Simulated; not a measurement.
## Molecular dynamics of C4H8O2S (part 1 of 2)

The run: molecular dynamics of C4H8O2S. Method and program: RKS BLYP/6-31G*.

The geometry comes from this level: PBE0-D4/def2-TZVP. Figures and captions count atoms from 1; the log counts them from 0 in places.

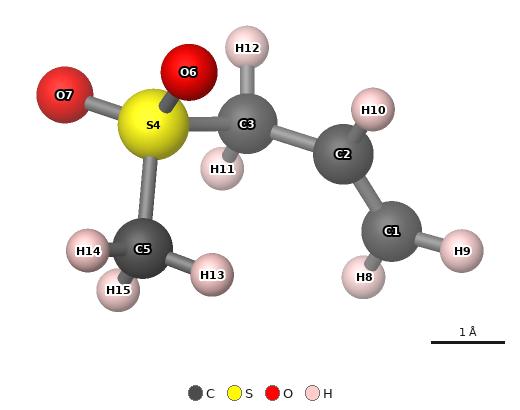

The structure as given in the input (ball-and-stick view, seen at a tilt; atoms are numbered from 1 in the order of the input). Bond lengths as drawn: C–C 1.33 to 1.49 Å, C–H 1.08 to 1.10 Å, C–S 1.77 to 1.79 Å and O–S 1.44 Å.

The input:
```yaml
crystal:
  periodic: [false, false, false]
  atoms:
    - {symbol: C, position_ang: [-2.007398, 1.070063, 0.271045]}
    - {symbol: C, position_ang: [-0.824772, 0.890109, 0.842227]}
    - {symbol: C, position_ang: [-0.187800, -0.440328, 1.022930]}
    - {symbol: S, position_ang: [1.376268, -0.587964, 0.160802]}
    - {symbol: C, position_ang: [0.939524, -0.460174, -1.548575]}
    - {symbol: O, position_ang: [2.175060, 0.557663, 0.502557]}
    - {symbol: O, position_ang: [1.875099, -1.913995, 0.400510]}
    - {symbol: H, position_ang: [-2.595895, 0.234890, -0.096214]}
    - {symbol: H, position_ang: [-2.434874, 2.059474, 0.161454]}
    - {symbol: H, position_ang: [-0.253120, 1.740403, 1.202042]}
    - {symbol: H, position_ang: [-0.820195, -1.266520, 0.692668]}
    - {symbol: H, position_ang: [0.106095, -0.620938, 2.062402]}
    - {symbol: H, position_ang: [0.444740, 0.493181, -1.726059]}
    - {symbol: H, position_ang: [1.882589, -0.507139, -2.093659]}
    - {symbol: H, position_ang: [0.302782, -1.299326, -1.824831]}
basis:
  gaussian: {orbitals: "6-31G*"}
hamiltonian: {xc: {name: BLYP}}
md: {timestep: 0.5 fs, n_steps: 20, ensemble: nvt_nose_hoover, temperature: 500, initial_velocities: maxwell_boltzmann, seed: 860}
```

Hardware: 2 CPU threads, shared host.

Command:
```bash
dft run in.yaml --threads 2 --pin off --events-out ev --progress --plain --max-ram 32768MiB --backend cpu
```

Log:
```
Functional definition: BLYP
  name "BLYP"
  cite "Becke, Phys. Rev. A 38, 3098 (1988) doi:10.1103/PhysRevA.38.3098"
  cite "Lee, Yang & Parr, Phys. Rev. B 37, 785 (1988) doi:10.1103/PhysRevB.37.785"
  parameter beta = 0.0042
  parameter a = 0.04918
  parameter b = 0.132
  parameter c = 0.2533
  parameter d = 0.349
  exchange = b88_x(beta = beta)
  correlation = lyp_c(a = a, b = b, c = c, d = d)
1500 factors; their error is unknown
mean field evaluation 1: about -19182.3529 eV, gradient 1.0e2 eV
mean field evaluation 2: about -19139.7566 eV, gradient 1.8e2 eV
mean field evaluation 4: about -19201.6847 eV, gradient 9.9e0 eV
mean field evaluation 8: about -19201.8959 eV, gradient 6.4e-2 eV
mean field evaluation 16: about -19201.7876 eV, gradient 4.1e-4 eV
mean field -19201.78759054 eV, -705.6526785131 hartree, gradient 5.0e-5 eV, S^2 0.000000; 0 other end points of the search recorded, 0 dependent functions left out
the calculation of the forces begins
reference -19201.78787800 eV, -705.6526890771 hartree; 32, 32 occupied and 93, 93 virtual orbitals, 1500 factors
md step     0: t =     0.00 fs  T =   500.0 K  F+E_penalty+E_count = -19201.78759054 eV  E_kin = 0.840190 eV  conserved = -19200.94740054 eV  (31 SCF iters)
these checks for a lower state are left out or cut short: starts, cluster_reference, orbital_swaps, neighbouring_geometries, increment
1500 factors; their error is unknown
mean field -19201.74138737 eV, -705.6509805782 hartree, gradient 1.2e-5 eV, S^2 0.000000; 0 other end points of the search recorded, 0 dependent functions left out
[... from here on the field's lines of each further geometry are left out, up to the last ...]
md step     1: t =     0.50 fs  T =   472.9 K  F+E_penalty+E_count = -19201.74138737 eV  E_kin = 0.794706 eV  conserved = -19200.94668145 eV  (34 SCF iters)
md step     2: t =     1.00 fs  T =   425.8 K  F+E_penalty+E_count = -19201.66070242 eV  E_kin = 0.715548 eV  conserved = -19200.94515731 eV  (34 SCF iters)
md step     3: t =     1.50 fs  T =   372.5 K  F+E_penalty+E_count = -19201.56930555 eV  E_kin = 0.625937 eV  conserved = -19200.94337796 eV  (34 SCF iters)
md step     4: t =     2.00 fs  T =   328.9 K  F+E_penalty+E_count = -19201.49473794 eV  E_kin = 0.552688 eV  conserved = -19200.94207301 eV  (34 SCF iters)
md step     5: t =     2.50 fs  T =   306.7 K  F+E_penalty+E_count = -19201.45718378 eV  E_kin = 0.515446 eV  conserved = -19200.94178221 eV  (34 SCF iters)
md step     6: t =     3.00 fs  T =   308.8 K  F+E_penalty+E_count = -19201.46132581 eV  E_kin = 0.518886 eV  conserved = -19200.94251580 eV  (34 SCF iters)
md step     7: t =     3.50 fs  T =   328.8 K  F+E_penalty+E_count = -19201.49608471 eV  E_kin = 0.552430 eV  conserved = -19200.94377181 eV  (34 SCF iters)
md step     8: t =     4.00 fs  T =   355.4 K  F+E_penalty+E_count = -19201.54195078 eV  E_kin = 0.597198 eV  conserved = -19200.94492528 eV  (34 SCF iters)
md step     9: t =     4.50 fs  T =   377.9 K  F+E_penalty+E_count = -19201.58041634 eV  E_kin = 0.635059 eV  conserved = -19200.94559772 eV  (34 SCF iters)
md step    10: t =     5.00 fs  T =   389.6 K  F+E_penalty+E_count = -19201.60002563 eV  E_kin = 0.654598 eV  conserved = -19200.94574694 eV  (34 SCF iters)
md step    11: t =     5.50 fs  T =   388.2 K  F+E_penalty+E_count = -19201.59751408 eV  E_kin = 0.652403 eV  conserved = -19200.94551698 eV  (34 SCF iters)
md step    12: t =     6.00 fs  T =   375.8 K  F+E_penalty+E_count = -19201.57597127 eV  E_kin = 0.631411 eV  conserved = -19200.94505907 eV  (34 SCF iters)
md step    13: t =     6.50 fs  T =   356.3 K  F+E_penalty+E_count = -19201.54261416 eV  E_kin = 0.598763 eV  conserved = -19200.94444648 eV  (34 SCF iters)
md step    14: t =     7.00 fs  T =   335.9 K  F+E_penalty+E_count = -19201.50748610 eV  E_kin = 0.564472 eV  conserved = -19200.94370913 eV  (35 SCF iters)
md step    15: t =     7.50 fs  T =   321.7 K  F+E_penalty+E_count = -19201.48265025 eV  E_kin = 0.540509 eV  conserved = -19200.94294075 eV  (35 SCF iters)
md step    16: t =     8.00 fs  T =   320.7 K  F+E_penalty+E_count = -19201.48035275 eV  E_kin = 0.538871 eV  conserved = -19200.94239235 eV  (34 SCF iters)
md step    17: t =     8.50 fs  T =   337.8 K  F+E_penalty+E_count = -19201.50902298 eV  E_kin = 0.567657 eV  conserved = -19200.94240016 eV  (34 SCF iters)
md step    18: t =     9.00 fs  T =   372.7 K  F+E_penalty+E_count = -19201.56824886 eV  E_kin = 0.626271 eV  conserved = -19200.94315514 eV  (54 SCF iters)
md step    19: t =     9.50 fs  T =   418.3 K  F+E_penalty+E_count = -19201.64611952 eV  E_kin = 0.702971 eV  conserved = -19200.94449410 eV  (34 SCF iters)
the calculation of the forces begins
reference -19201.72213444 eV, -705.6502730460 hartree; 32, 32 occupied and 93, 93 virtual orbitals, 1500 factors
1500 factors; their error is unknown
mean field evaluation 192: about -19201.4545 eV, gradient 1.3e1 eV
mean field -19201.72184466 eV, -705.6502623966 hartree, gradient 3.1e-5 eV, S^2 0.000000; 1 other end points of the search recorded, 0 dependent functions left out
the calculation of the forces begins
reference -19201.72213444 eV, -705.6502730460 hartree; 32, 32 occupied and 93, 93 virtual orbitals, 1500 factors
md step    20: t =    10.00 fs  T =   462.7 K  F+E_penalty+E_count = -19201.72184466 eV  E_kin = 0.777440 eV  conserved = -19200.94594336 eV  (33 SCF iters)
```

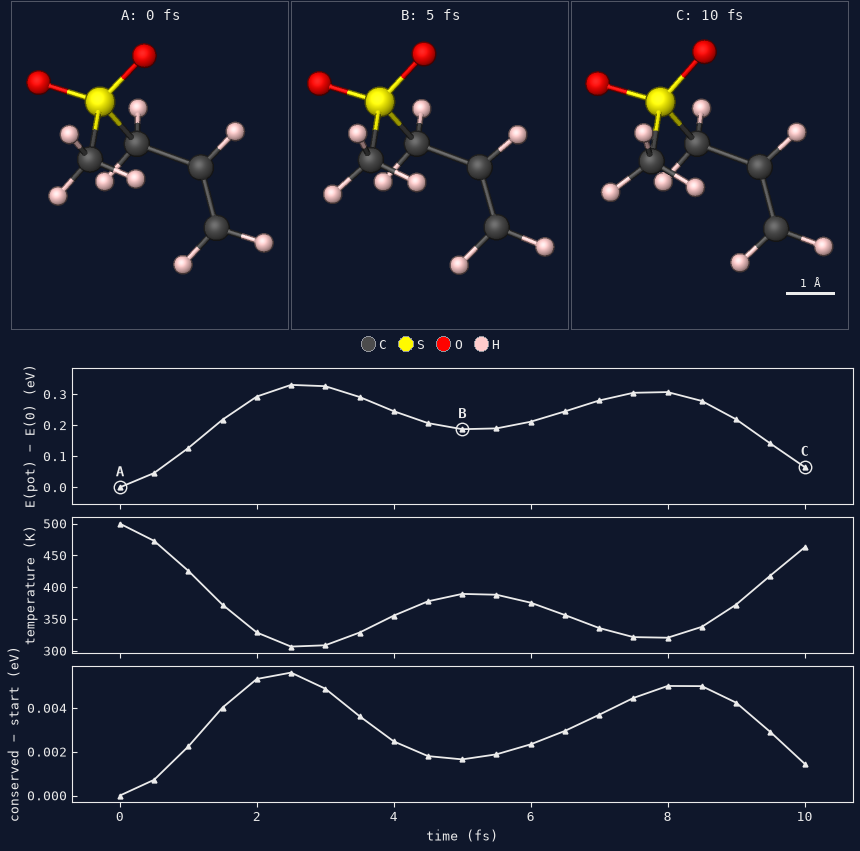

Frames of the molecular dynamics (ball-and-stick, seen at a tilt) above the curves, on which the letters mark them. The trajectory kept here has 21 frames over 10 fs. The temperature starts at 500 K, ranges from 307 to 500 K and averages 371 K over the second half. The potential energy ends 0.066 eV above its first value. The conserved quantity stays within 0.0056 eV. After an unweighted best fit of the last frame on the first, the root-mean-square displacement is 0.14 Å, and H15 has moved furthest (0.25 Å).

```
Total energy: -19201.72213444 eV, -705.6502730460 hartree
Atom 0 at    -2.015595     1.057336     0.245967 Å, force     1.122264     0.046004     0.718727 eV/Å
Atom 1 at    -0.806187     0.869380     0.827370 Å, force    -1.327772     1.436937     0.280725 eV/Å
Atom 2 at    -0.216030    -0.462352     1.078696 Å, force     0.283583     0.187371     0.298812 eV/Å
Atom 3 at     1.377705    -0.575348     0.146972 Å, force     1.032487    -0.220272     1.897152 eV/Å
Atom 4 at     0.903805    -0.428183    -1.572961 Å, force     0.667000     0.006606    -1.140871 eV/Å
Atom 5 at     2.272211     0.593058     0.491692 Å, force    -0.744025    -0.511833    -0.408170 eV/Å
Atom 6 at     1.826445    -1.962798     0.445930 Å, force     0.443853    -0.348075    -0.399206 eV/Å
Atom 7 at    -2.474527     0.233122    -0.225107 Å, force    -1.012617    -1.234410    -0.466214 eV/Å
Atom 8 at    -2.594325     1.963676     0.292349 Å, force     0.083391     0.750067    -0.302761 eV/Å
Atom 9 at    -0.279109     1.768529     1.195406 Å, force     0.013652    -0.457798     0.241187 eV/Å
Atom 10 at    -0.829675    -1.305257     0.703397 Å, force     0.057677     0.183313     0.224806 eV/Å
Atom 11 at     0.024466    -0.601018     2.186267 Å, force     0.005414    -0.038004    -1.195227 eV/Å
Atom 12 at     0.241210     0.420875    -1.720971 Å, force    -0.357307     0.226003     0.033640 eV/Å
Atom 13 at     1.866679    -0.188981    -2.067470 Å, force    -0.214863    -0.140865    -0.041005 eV/Å
Atom 14 at     0.500176    -1.365455    -1.992717 Å, force    -0.052738     0.114956     0.258405 eV/Å
Dipole moment:    -0.866341     0.181158    -0.379688 e Å
```

Trajectory as extended XYZ (Å, eV, eV/Å), 14 of the 21 frames kept, from step=0 to step=20:
```
15
Properties=species:S:1:pos:R:3:forces:R:3 step=0 time_fs=0.0 energy=-19201.78759 temperature=500.0
C    -2.0074    1.0701    0.2710   -0.6906   0.1682  -0.3275
C    -0.8248    0.8901    0.8422    0.4531   0.0864   0.3615
C    -0.1878   -0.4403    1.0229   -0.5789  -0.0608   0.4107
S     1.3763   -0.5880    0.1608   -1.3341   0.1503  -0.5934
C     0.9395   -0.4602   -1.5486   -0.1966   0.0770  -0.7819
O     2.1751    0.5577    0.5026    1.8304   2.7022   0.7721
O     1.8751   -1.9140    0.4005    1.1279  -3.1336   0.5334
H    -2.5959    0.2349   -0.0962   -0.2357  -0.2271  -0.1240
H    -2.4349    2.0595    0.1615   -0.1923   0.3048  -0.0686
H    -0.2531    1.7404    1.2020    0.1821   0.2576   0.1212
H    -0.8202   -1.2665    0.6927   -0.2480  -0.2539  -0.0463
H     0.1061   -0.6209    2.0624    0.0332  -0.0853   0.3261
H     0.4447    0.4932   -1.7261   -0.1737   0.2592  -0.1551
H     1.8826   -0.5071   -2.0937    0.2393  -0.0108  -0.2394
H     0.3028   -1.2993   -1.8248   -0.2162  -0.2343  -0.1889
15
Properties=species:S:1:pos:R:3:forces:R:3 step=2 time_fs=1.0 energy=-19201.66070 temperature=425.8
C    -2.0004    1.0723    0.2726   -1.7870  -0.8909  -0.9761
C    -0.8228    0.8854    0.8396    0.1159  -0.3413   0.1683
C    -0.1897   -0.4437    1.0315   -0.6109   0.4942  -1.0514
S     1.3779   -0.5887    0.1589   -1.5595   0.8138  -0.3930
C     0.9363   -0.4600   -1.5462   -0.4121   1.0288  -0.6243
O     2.1820    0.5567    0.5006    1.7228   2.5480   0.6812
O     1.8664   -1.9090    0.4038    1.3670  -3.6934   0.5862
H    -2.5971    0.2055   -0.1289    0.3883   0.6993   0.3546
H    -2.4678    2.0475    0.1791   -0.0337   0.2836  -0.0741
H    -0.2814    1.7348    1.1789    0.7274   0.8521   0.5172
H    -0.8087   -1.2618    0.6875   -0.4670  -0.4916  -0.0948
H     0.0834   -0.6026    2.0382    0.4489  -0.3708   1.6859
H     0.4288    0.5025   -1.7312   -0.0396  -0.1970  -0.0039
H     1.8678   -0.4685   -2.0839    0.7421  -0.0506  -0.4751
H     0.3372   -1.2986   -1.8411   -0.6027  -0.6843  -0.3009
15
Properties=species:S:1:pos:R:3:forces:R:3 step=3 time_fs=1.5 energy=-19201.56931 temperature=372.5
C    -1.9975    1.0733    0.2731   -2.2255  -1.2344  -1.2373
C    -0.8218    0.8830    0.8383   -0.0139  -0.4619   0.1036
C    -0.1908   -0.4452    1.0356   -0.6291   0.6885  -1.6868
S     1.3786   -0.5889    0.1579   -1.6126   1.1171  -0.2708
C     0.9345   -0.4597   -1.5452   -0.4901   1.3763  -0.6130
O     2.1858    0.5569    0.4998    1.6380   2.4296   0.6228
O     1.8624   -1.9074    0.4056    1.4598  -3.9076   0.6011
H    -2.5966    0.1928   -0.1443    0.5979   1.0283   0.5428
H    -2.4845    2.0425    0.1877    0.0689   0.2221  -0.0740
H    -0.2933    1.7348    1.1689    0.9270   1.0558   0.6671
H    -0.8046   -1.2611    0.6846   -0.5314  -0.5547  -0.0964
H     0.0735   -0.5947    2.0314    0.6156  -0.4837   2.2463
H     0.4206    0.5067   -1.7339    0.0163  -0.3961   0.0647
H     1.8628   -0.4493   -2.0805    0.8960  -0.0583  -0.5368
H     0.3524   -1.3005   -1.8502   -0.7169  -0.8209  -0.3333
15
Properties=species:S:1:pos:R:3:forces:R:3 step=5 time_fs=2.5 energy=-19201.45718 temperature=306.7
C    -1.9929    1.0743    0.2733   -2.8464  -1.5842  -1.5942
C    -0.8197    0.8779    0.8358   -0.1092  -0.3219   0.0977
C    -0.1934   -0.4479    1.0426   -0.5643   0.8067  -2.2553
S     1.3796   -0.5892    0.1558   -1.5952   1.6142   0.0113
C     0.9307   -0.4581   -1.5435   -0.5285   1.6697  -0.8058
O     2.1942    0.5582    0.4985    1.4167   2.1270   0.4873
O     1.8549   -1.9059    0.4095    1.5806  -4.1697   0.6014
H    -2.5910    0.1753   -0.1707    0.8148   1.4056   0.7939
H    -2.5171    2.0340    0.2043    0.3021   0.0465  -0.0747
H    -0.3100    1.7424    1.1540    1.0725   1.0871   0.8024
H    -0.8001   -1.2636    0.6782   -0.5462  -0.5397  -0.0377
H     0.0582   -0.5823    2.0346    0.7354  -0.5831   2.6058
H     0.4044    0.5119   -1.7387    0.0786  -0.6749   0.1731
H     1.8593   -0.4113   -2.0778    0.9184  -0.0731  -0.5027
H     0.3776   -1.3102   -1.8709   -0.7292  -0.8101  -0.3026
```

Run time: the run behind this (15 atoms in its input) needed 74 s of wall time on 2 threads of AMD EPYC 7R13. The machine was shared, so the time is rough. The program was a development build.
